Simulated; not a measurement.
# AlN (triplet): the correlation ladder at distance Al1–N2 = 4.930 Å, cc-pVDZ

How much of the correlation energy of AlN (triplet) does each wave-function method recover here?

The runs use an electronic-structure code, Gaussian basis; cc-pVDZ, core rule «outside noble gas», up to 6 orbitals frozen.

Plan: UHF; CCSD(T) on ROHF; CCSD(T) on UHF; BCCD(T) on ROHF; CISD; CCSDT(Q) on ROHF; CCSDT(Q) on UHF; CCSDTQ on ROHF; CCSDTQ on UHF; CASSCF and MRCISD+Q, 4 electrons in 4 orbitals; CASSCF and NEVPT2, 4 electrons in 4 orbitals; CASSCF and MRCISD+Q, 8 electrons in 8 orbitals; CASSCF and MRCISD+Q(relaxed), 8 electrons in 8 orbitals; CASSCF and NEVPT2, 8 electrons in 8 orbitals; Full CI.

1 further run of the same task is left out (for a known fault of the program).

**1. The system**

The geometry derives from a PBE0/def2-TZVP stationary point (not a proven minimum). One bond is set to the value named and the two fragments are kept rigid.

2 atoms, charge 0, spin multiplicity 3.

Atoms are counted from 1 here; the program's logs count them from 0.

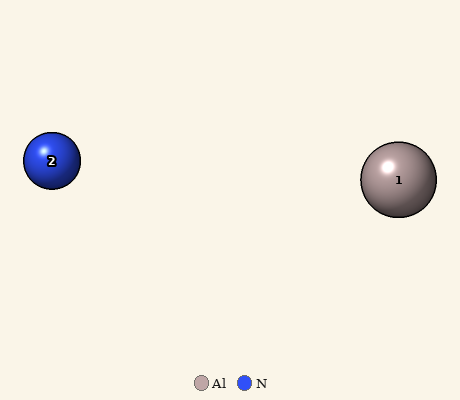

The structure; aluminium light grey, nitrogen blue; atoms are numbered from 1 in the order of the file.

In the tables R marks a restricted open-shell determinant and U an unrestricted one; 'pair' is the active space of 4 electrons in 4 orbitals; 'valence' is the active space of 8 electrons in 8 orbitals; energies count from the table's Hartree-Fock row.

**2. UHF**

in.yaml reads:

```yaml
crystal:
  periodic: [false, false, false]
  atoms:
    - {symbol: Al, position_ang: [0.000000, 0.000000, 0.000000]}
    - {symbol: N, position_ang: [0.000000, 0.000000, 4.930000]}
basis:
  gaussian: {orbitals: cc-pVDZ}
magnetization: {spin_polarized: true, initial_magnetization: 2}
hamiltonian: {xc: hf}
output: {orbitals: {seedname: orbitals}}
```

Command:

```bash
$ dft run in.yaml --threads 1 --pin off --events-out ev --progress --plain --max-ram 8192MiB --backend cpu
```

The log of the run (excerpt; [...] marks lines left out):

```text
Functional definition: HF
  name "HF"
  cite "Fock, Z. Phys. 61, 126 (1930) doi:10.1007/BF01340294"
  parent pbe
[...]
318 factors; integrals over basis functions are off by at most 4.3e-4 eV
[...]
mean field -8061.77409657 eV, -296.2647335823 hartree, gradient 5.3e-6 eV, S^2 3.018469; 4 other end points of the search recorded, 0 dependent functions left out
reference -8061.77409657 eV, -296.2647335823 hartree; 11, 9 occupied and 21, 23 virtual orbitals, 318 factors
Total energy: -8061.77409657 eV, -296.2647335823 hartree
```

Wall time 0.73 s (1 thread of AMD EPYC 7R13, shared host).

From the report: ⟨S²⟩ of the determinant 3.018 (pure triplet: 2.00). The determinant is far from a pure spin state, so its energy mixes those of several spin states (harmless only where they are near-degenerate, as at dissociation).

**3. CCSD(T) on ROHF**

in.yaml reads:

```yaml
crystal:
  periodic: [false, false, false]
  atoms:
    - {symbol: Al, position_ang: [0.000000, 0.000000, 0.000000]}
    - {symbol: N, position_ang: [0.000000, 0.000000, 4.930000]}
basis:
  gaussian: {orbitals: cc-pVDZ}
magnetization: {spin_polarized: false, initial_magnetization: 2}
correlation: {method: ccsd_t, electrons: outside_noble_gas}
```

Same command.

The log of the run (excerpt; [...] marks lines left out):

```text
Functional definition: HF
  name "HF"
  cite "Fock, Z. Phys. 61, 126 (1930) doi:10.1007/BF01340294"
  parent pbe
[...]
318 factors; integrals over basis functions are off by at most 4.3e-4 eV
[...]
mean field -8057.81953191 eV, -296.1194060115 hartree, gradient 6.3e-6 eV, S^2 2.000000; 41 other end points of the search recorded, 0 dependent functions left out
[...]
determinant -8057.81953191 eV, -296.1194060115 hartree, with singles and doubles -8062.23220722 eV, -296.2815688380 hartree
[...]
reference -8057.11864629 eV, -296.0936489401 hartree; 5, 3 occupied and 21, 23 virtual orbitals, 318 factors
second order -5.39596327 eV of doubles, -0.16296301 eV of singles
cycle   1  -8.27050546 eV  change   -2.4e-8 eV  update   1.8e-6
[...]
cycle   5  -8.27048874 eV  change    1.7e-6 eV  update   6.1e-7
perturbative correction -0.25892850 eV, -0.0095154470 hartree
WARN: these amplitudes may be one of several solutions (largest doubles amplitude 0.17, level shift 6.97 eV)
Total energy: -8065.64806354 eV, -296.4070992424 hartree
```

Wall time 7.5 s (1 thread of AMD EPYC 7R13, shared host).

From the report: correlation -8.5294 eV; T1 0.398; largest double amplitude 0.17. The report flags that the cluster equations may have other roots.

**4. CCSD(T) on UHF**

Edit in.yaml of step 3 so:

```diff
@@ -7,3 +7,3 @@
   gaussian: {orbitals: cc-pVDZ}
-magnetization: {spin_polarized: false, initial_magnetization: 2}
+magnetization: {spin_polarized: true, initial_magnetization: 2}
 correlation: {method: ccsd_t, electrons: outside_noble_gas}
```

Launched as before.

The log of the run (excerpt; [...] marks lines left out):

```text
Functional definition: HF
  name "HF"
  cite "Fock, Z. Phys. 61, 126 (1930) doi:10.1007/BF01340294"
  parent pbe
[...]
318 factors; integrals over basis functions are off by at most 4.3e-4 eV
[...]
mean field -8061.77409657 eV, -296.2647335823 hartree, gradient 2.3e-10 eV, S^2 3.018469; 19 other end points of the search recorded, 0 dependent functions left out
[...]
6 core orbitals not correlated: weight in the atoms' cores, before any rotation towards them, 1.000 or more for the frozen orbitals, at most 0.000 for the correlated occupied ones
reference -8061.77285028 eV, -296.2646877820 hartree; 5, 3 occupied and 21, 23 virtual orbitals, 318 factors
second order -2.76138188 eV of doubles, -0.00000000 eV of singles
cycle   1  -3.64683105 eV  change   -3.5e-7 eV  update   3.4e-6
perturbative correction -0.03610285 eV, -0.0013267551 hartree
Total energy: -8065.45578417 eV, -296.4000331061 hartree
```

Run time: 4.1 s. Hardware: 1 thread of AMD EPYC 7R13, shared host.

From the report: ⟨S²⟩ of the determinant 3.016 (pure triplet: 2.00); correlation -3.6829 eV; T1 0.009; largest double amplitude 0.11. The determinant is far from a pure spin state, so its energy mixes those of several spin states (harmless only where they are near-degenerate, as at dissociation).

**5. BCCD(T) on ROHF**

in.yaml reads:

```yaml
crystal:
  periodic: [false, false, false]
  atoms:
    - {symbol: Al, position_ang: [0.000000, 0.000000, 0.000000]}
    - {symbol: N, position_ang: [0.000000, 0.000000, 4.930000]}
basis:
  gaussian: {orbitals: cc-pVDZ}
magnetization: {spin_polarized: false, initial_magnetization: 2}
correlation: {method: bccd_t, electrons: outside_noble_gas}
```

Same command.

The log of the run (excerpt; [...] marks lines left out):

```text
Functional definition: HF
  name "HF"
  cite "Fock, Z. Phys. 61, 126 (1930) doi:10.1007/BF01340294"
  parent pbe
[...]
318 factors; integrals over basis functions are off by at most 4.3e-4 eV
[...]
mean field -8057.81953191 eV, -296.1194060115 hartree, gradient 6.3e-6 eV, S^2 2.000000; 41 other end points of the search recorded, 0 dependent functions left out
[...]
determinant -8057.81953191 eV, -296.1194060115 hartree, with singles and doubles -8062.23220722 eV, -296.2815688380 hartree
[...]
reference -8057.11864629 eV, -296.0936489401 hartree; 5, 3 occupied and 21, 23 virtual orbitals, 318 factors
second order -5.39596327 eV of doubles, -0.16296301 eV of singles
cycle   1  -9.13075803 eV  change   -8.6e-1 eV  update   1.4e-1
[...]
cycle  27  -8.29604338 eV  change    9.2e-8 eV  update   1.5e-6
perturbative correction -0.03787348 eV, -0.0013918248 hartree
WARN: these amplitudes may be one of several solutions (largest doubles amplitude 0.08, level shift 6.97 eV)
Total energy: -8065.45256315 eV, -296.3999147358 hartree
```

It took 11 s on 1 thread of AMD EPYC 7R13, shared host.

From the report: correlation -8.3339 eV; largest double amplitude 0.08. The report flags that the cluster equations may have other roots.

**6. CISD**

Edit in.yaml of step 5 so:

```diff
@@ -8,2 +8,2 @@
 magnetization: {spin_polarized: false, initial_magnetization: 2}
-correlation: {method: bccd_t, electrons: outside_noble_gas}
+correlation: {active_space: {ras: {orbitals: [3, 2, 21], electrons: 8, max_holes: 2, max_particles: 2}, fixed_orbitals: true}}
```

Launched as before.

The log of the run (excerpt; [...] marks lines left out):

```text
Functional definition: HF
  name "HF"
  cite "Fock, Z. Phys. 61, 126 (1930) doi:10.1007/BF01340294"
  parent pbe
[...]
318 factors; integrals over basis functions are off by at most 4.3e-4 eV
[...]
mean field -8057.81953191 eV, -296.1194060115 hartree, gradient 6.3e-6 eV, S^2 2.000000; 39 other end points of the search recorded, 0 dependent functions left out
reference -8057.81953191 eV, -296.1194060115 hartree; 11, 9 occupied and 21, 23 virtual orbitals, 318 factors
state -8063.18942866 eV, -296.3167460772 hartree
Total energy: -8063.18942866 eV, -296.3167460772 hartree
```

Wall time 3.3 s (1 thread of AMD EPYC 7R13, shared host).

From the report: 9,368 determinants.

**7. CCSDT(Q) on ROHF**

Edit in.yaml of step 6 so:

```diff
@@ -8,2 +8,2 @@
 magnetization: {spin_polarized: false, initial_magnetization: 2}
-correlation: {active_space: {ras: {orbitals: [3, 2, 21], electrons: 8, max_holes: 2, max_particles: 2}, fixed_orbitals: true}}
+correlation: {method: ccsdt_q, electrons: outside_noble_gas}
```

Same command.

The log of the run (excerpt; [...] marks lines left out):

```text
Functional definition: HF
  name "HF"
  cite "Fock, Z. Phys. 61, 126 (1930) doi:10.1007/BF01340294"
  parent pbe
[...]
531 factors; integrals over basis functions are off by at most 5.1e-8 eV
[...]
mean field -8057.81957035 eV, -296.1194074240 hartree, gradient 6.3e-6 eV, S^2 2.000000; 40 other end points of the search recorded, 0 dependent functions left out
[...]
determinant -8057.81957035 eV, -296.1194074240 hartree, with singles and doubles -8062.23223892 eV, -296.2815700032 hartree
[...]
reference -8057.11859076 eV, -296.0936468993 hartree; 5, 3 occupied and 21, 23 virtual orbitals, 531 factors
second order -5.39611132 eV of doubles, -0.16296323 eV of singles
cycle   1  -8.27060672 eV  change    1.3e-5 eV  update   3.3e-2
[...]
cycle  47  -8.34518073 eV  change   -9.1e-8 eV  update   1.1e-7
perturbative correction -0.01047957 eV, -0.0003851170 hartree
WARN: these amplitudes may be one of several solutions (largest doubles amplitude 0.19, level shift 6.97 eV)
Total energy: -8065.47425106 eV, -296.4007117515 hartree
```

Wall time 38 s (1 thread of AMD EPYC 7R13, shared host); peak memory 0.31 GiB.

From the report: correlation -8.3557 eV; T1 0.371; largest double amplitude 0.19. The report flags that the cluster equations may have other roots.

**8. CCSDT(Q) on UHF**

Edit in.yaml of step 7 so:

```diff
@@ -7,3 +7,3 @@
   gaussian: {orbitals: cc-pVDZ}
-magnetization: {spin_polarized: false, initial_magnetization: 2}
+magnetization: {spin_polarized: true, initial_magnetization: 2}
 correlation: {method: ccsdt_q, electrons: outside_noble_gas}
```

Same command.

The log of the run (excerpt; [...] marks lines left out):

```text
Functional definition: HF
  name "HF"
  cite "Fock, Z. Phys. 61, 126 (1930) doi:10.1007/BF01340294"
  parent pbe
[...]
531 factors; integrals over basis functions are off by at most 5.1e-8 eV
[...]
mean field -8061.77410602 eV, -296.2647339295 hartree, gradient 2.0e-10 eV, S^2 3.018469; 19 other end points of the search recorded, 0 dependent functions left out
[...]
reference -8061.77286231 eV, -296.2646882241 hartree; 5, 3 occupied and 21, 23 virtual orbitals, 531 factors
second order -2.76139355 eV of doubles, -0.00000000 eV of singles
cycle   1  -3.38223576 eV  change   -6.2e-1 eV  update   7.0e-2
[...]
cycle   9  -3.69663752 eV  change   -2.0e-8 eV  update   8.6e-7
perturbative correction -0.00108552 eV, -0.0000398920 hartree
Total energy: -8065.47058536 eV, -296.4005770395 hartree
```

It took 22 s on 1 thread of AMD EPYC 7R13, shared host.

From the report: ⟨S²⟩ of the determinant 3.016 (pure triplet: 2.00); correlation -3.6977 eV; T1 0.009; largest double amplitude 0.11. The determinant is far from a pure spin state, so its energy mixes those of several spin states (harmless only where they are near-degenerate, as at dissociation).

**9. CCSDTQ on ROHF**

in.yaml reads:

```yaml
crystal:
  periodic: [false, false, false]
  atoms:
    - {symbol: Al, position_ang: [0.000000, 0.000000, 0.000000]}
    - {symbol: N, position_ang: [0.000000, 0.000000, 4.930000]}
basis:
  gaussian: {orbitals: cc-pVDZ}
magnetization: {spin_polarized: false, initial_magnetization: 2}
correlation: {method: ccsdtq, electrons: outside_noble_gas}
```

Command:

```bash
$ dft run in.yaml --threads 2 --pin off --events-out ev --progress --plain --max-ram 24576MiB --backend cuda --devices 0, --max-vram 18GiB
```

The log of the run (excerpt; [...] marks lines left out):

```text
Functional definition: HF
  name "HF"
  cite "Fock, Z. Phys. 61, 126 (1930) doi:10.1007/BF01340294"
  parent pbe
[...]
531 factors; integrals over basis functions are off by at most 5.1e-8 eV
[...]
mean field -8057.81957035 eV, -296.1194074240 hartree, gradient 6.3e-6 eV, S^2 2.000000; 40 other end points of the search recorded, 0 dependent functions left out
[...]
determinant -8057.81957035 eV, -296.1194074240 hartree, with singles and doubles -8062.23223854 eV, -296.2815699892 hartree
[...]
reference -8057.11859076 eV, -296.0936468993 hartree; 5, 3 occupied and 21, 23 virtual orbitals, 531 factors
second order -5.39611132 eV of doubles, -0.16296323 eV of singles
cycle   1  -8.27060130 eV  change    9.8e-6 eV  update   3.3e-2
[...]
cycle 258  -8.35276720 eV  change   -3.0e-9 eV  update   1.7e-7
WARN: these amplitudes may be one of several solutions (largest doubles amplitude 0.94, level shift 13.95 eV)
Total energy: -8065.47135796 eV, -296.4006054321 hartree
```

It took 1.7 min on 1 × H100 (card shared with other runs) with 2 threads of AMD EPYC 7R13, shared host; peak host memory 0.86 GiB.

From the report: correlation -8.3528 eV; T1 0.208; largest double amplitude 0.94. The report flags that the cluster equations may have other roots.

**10. CCSDTQ on UHF**

Edit in.yaml of step 9 so:

```diff
@@ -7,3 +7,3 @@
   gaussian: {orbitals: cc-pVDZ}
-magnetization: {spin_polarized: false, initial_magnetization: 2}
+magnetization: {spin_polarized: true, initial_magnetization: 2}
 correlation: {method: ccsdtq, electrons: outside_noble_gas}
```

Launched as before.

The log of the run (excerpt; [...] marks lines left out):

```text
Functional definition: HF
  name "HF"
  cite "Fock, Z. Phys. 61, 126 (1930) doi:10.1007/BF01340294"
  parent pbe
[...]
531 factors; integrals over basis functions are off by at most 5.1e-8 eV
[...]
mean field -8061.77410602 eV, -296.2647339295 hartree, gradient 2.1e-10 eV, S^2 3.018469; 19 other end points of the search recorded, 0 dependent functions left out
[...]
6 core orbitals not correlated: weight in the atoms' cores, before any rotation towards them, 1.000 or more for the frozen orbitals, at most 0.000 for the correlated occupied ones
reference -8061.77286231 eV, -296.2646882241 hartree; 5, 3 occupied and 21, 23 virtual orbitals, 531 factors
second order -2.76139355 eV of doubles, -0.00000000 eV of singles
cycle   1  -3.38223626 eV  change   -6.2e-1 eV  update   7.0e-2
[...]
cycle  72  -3.69950419 eV  change  -2.1e-11 eV  update   8.1e-7
Total energy: -8065.47236651 eV, -296.4006424956 hartree
```

It took 71 s on 1 × H100 (card shared with other runs) with 2 threads of AMD EPYC 7R13, shared host; peak host memory 0.86 GiB.

From the report: ⟨S²⟩ of the determinant 3.016 (pure triplet: 2.00); correlation -3.6995 eV; T1 0.011; largest double amplitude 0.19. The determinant is far from a pure spin state, so its energy mixes those of several spin states (harmless only where they are near-degenerate, as at dissociation).

**11. CASSCF and MRCISD+Q, 4 electrons in 4 orbitals**

in.yaml reads:

```yaml
crystal:
  periodic: [false, false, false]
  atoms:
    - {symbol: Al, position_ang: [0.000000, 0.000000, 0.000000]}
    - {symbol: N, position_ang: [0.000000, 0.000000, 4.930000]}
basis:
  gaussian: {orbitals: cc-pVDZ}
magnetization: {spin_polarized: false, initial_magnetization: 2}
correlation: {method: fic_mrcisd_q, electrons: outside_noble_gas, active_space: {window: {electrons: 4, orbitals: 4}}}
```

Command:

```bash
$ dft run in.yaml --threads 1 --pin off --events-out ev --progress --plain --max-ram 8192MiB --backend cpu
```

The log of the run (excerpt; [...] marks lines left out):

```text
Functional definition: HF
  name "HF"
  cite "Fock, Z. Phys. 61, 126 (1930) doi:10.1007/BF01340294"
  parent pbe
[...]
318 factors; integrals over basis functions are off by at most 4.3e-4 eV
[...]
mean field -8057.81953191 eV, -296.1194060115 hartree, gradient 6.3e-6 eV, S^2 2.000000; 39 other end points of the search recorded, 0 dependent functions left out
[...]
contracted CI cycle  33: correlation -3.83613825 eV, -0.1409754803 hartree, residual 3.72e-5 eV
state -8058.16882966 eV, -296.1322424671 hartree; corrected -8062.51592343 eV, -296.2919952166 hartree
state -8061.61089033 eV, -296.2587358635 hartree; corrected -8065.52663970 eV, -296.4026369988 hartree
the orbitals are reached from a further start. From the first start the search ends at -8058.35599828 eV, -296.1391207869 hartree
Total energy: -8065.52663970 eV, -296.4026369988 hartree
```

Wall time 15 s (1 thread of AMD EPYC 7R13, shared host).

From the report: 10 determinants; active occupations 1.07, 1.00, 1.00, 0.93.

**12. CASSCF and NEVPT2, 4 electrons in 4 orbitals**

Edit in.yaml of step 11 so:

```diff
@@ -8,2 +8,2 @@
 magnetization: {spin_polarized: false, initial_magnetization: 2}
-correlation: {method: fic_mrcisd_q, electrons: outside_noble_gas, active_space: {window: {electrons: 4, orbitals: 4}}}
+correlation: {method: sc_nevpt2, electrons: outside_noble_gas, active_space: {window: {electrons: 4, orbitals: 4}}}
```

The command is unchanged.

The log of the run (excerpt; [...] marks lines left out):

```text
Functional definition: HF
  name "HF"
  cite "Fock, Z. Phys. 61, 126 (1930) doi:10.1007/BF01340294"
  parent pbe
[...]
318 factors; integrals over basis functions are off by at most 4.3e-4 eV
[...]
mean field -8057.81953191 eV, -296.1194060115 hartree, gradient 6.3e-6 eV, S^2 2.000000; 39 other end points of the search recorded, 0 dependent functions left out
[...]
state -8061.61089033 eV, -296.2587358635 hartree; corrected -8064.56031638 eV, -296.3671252717 hartree
state -8058.16882966 eV, -296.1322424671 hartree
state -8058.16882966 eV, -296.1322424671 hartree; corrected -8061.10705274 eV, -296.2402201736 hartree
state -8061.61089033 eV, -296.2587358635 hartree; corrected -8064.56031638 eV, -296.3671252717 hartree
the orbitals are reached from a further start. From the first start the search ends at -8058.35599828 eV, -296.1391207869 hartree
Total energy: -8064.56031638 eV, -296.3671252717 hartree
```

Wall time 15 s (1 thread of AMD EPYC 7R13, shared host).

From the report: 10 determinants; active occupations 1.07, 1.00, 1.00, 0.93.

**13. CASSCF and MRCISD+Q, 8 electrons in 8 orbitals**

in.yaml reads:

```yaml
crystal:
  periodic: [false, false, false]
  atoms:
    - {symbol: Al, position_ang: [0.000000, 0.000000, 0.000000]}
    - {symbol: N, position_ang: [0.000000, 0.000000, 4.930000]}
basis:
  gaussian: {orbitals: cc-pVDZ}
magnetization: {spin_polarized: false, initial_magnetization: 2}
correlation: {method: fic_mrcisd_q, electrons: outside_noble_gas, active_space: {window: {electrons: 8, orbitals: 8}, shells: [{species: Al, l: s, shell: 3}, {species: Al, l: p, shell: 3}, {species: "N", l: s, shell: 2}, {species: "N", l: p, shell: 2}]}}
```

The command is unchanged.

The log of the run (excerpt; [...] marks lines left out):

```text
Functional definition: HF
  name "HF"
  cite "Fock, Z. Phys. 61, 126 (1930) doi:10.1007/BF01340294"
  parent pbe
[...]
531 factors; integrals over basis functions are off by at most 5.1e-8 eV
[...]
mean field -8057.81957035 eV, -296.1194074240 hartree, gradient 6.3e-6 eV, S^2 2.000000; 37 other end points of the search recorded, 0 dependent functions left out
[...]
contracted CI cycle   6: correlation -3.05142105 eV, -0.1121376553 hartree, residual 5.43e-3 eV
contracted CI cycle   7: correlation -3.05142159 eV, -0.1121376752 hartree, residual 1.24e-3 eV
contracted CI cycle   8: correlation -3.05142162 eV, -0.1121376764 hartree, residual 3.42e-4 eV
state -8062.26482672 eV, -296.2827675826 hartree; corrected -8065.49741216 eV, -296.4015629063 hartree
Total energy: -8065.49741216 eV, -296.4015629063 hartree
Checks for a lower state left out: starts, orbital_swaps
```

Run time: 7 s. Hardware: 1 thread of AMD EPYC 7R13, shared host.

From the report: 1,184 determinants; active occupations 2.00, 1.91, 1.08, 1.00, 1.00, 0.92, 0.04, 0.04.

**14. CASSCF and MRCISD+Q(relaxed), 8 electrons in 8 orbitals**

in.yaml reads:

```yaml
crystal:
  periodic: [false, false, false]
  atoms:
    - {symbol: Al, position_ang: [0.000000, 0.000000, 0.000000]}
    - {symbol: N, position_ang: [0.000000, 0.000000, 4.930000]}
basis:
  gaussian: {orbitals: cc-pVDZ}
magnetization: {spin_polarized: false, initial_magnetization: 2}
correlation: {method: fic_mrcisd_q_relaxed, electrons: outside_noble_gas, active_space: {window: {electrons: 8, orbitals: 8}, shells: [{species: Al, l: s, shell: 3}, {species: Al, l: p, shell: 3}, {species: "N", l: s, shell: 2}, {species: "N", l: p, shell: 2}]}}
```

Launched as before.

The log of the run (excerpt; [...] marks lines left out):

```text
Functional definition: HF
  name "HF"
  cite "Fock, Z. Phys. 61, 126 (1930) doi:10.1007/BF01340294"
  parent pbe
[...]
531 factors; integrals over basis functions are off by at most 5.1e-8 eV
[...]
mean field -8057.81957035 eV, -296.1194074240 hartree, gradient 6.3e-6 eV, S^2 2.000000; 37 other end points of the search recorded, 0 dependent functions left out
[...]
contracted CI cycle   8: correlation -3.05905859 eV, -0.1124183298 hartree, residual 6.06e-3 eV
contracted CI cycle   9: correlation -3.05905932 eV, -0.1124183564 hartree, residual 2.20e-3 eV
contracted CI cycle  10: correlation -3.05905941 eV, -0.1124183598 hartree, residual 8.62e-4 eV
state -8062.26482672 eV, -296.2827675826 hartree; corrected -8065.50768157 eV, -296.4019403001 hartree
Total energy: -8065.50768157 eV, -296.4019403001 hartree
Checks for a lower state left out: starts, orbital_swaps
```

Run time: 8.5 s. Hardware: 1 thread of AMD EPYC 7R13, shared host.

From the report: 1,184 determinants; active occupations 2.00, 1.91, 1.08, 1.00, 1.00, 0.92, 0.04, 0.04.

[end of part 1 of 2]
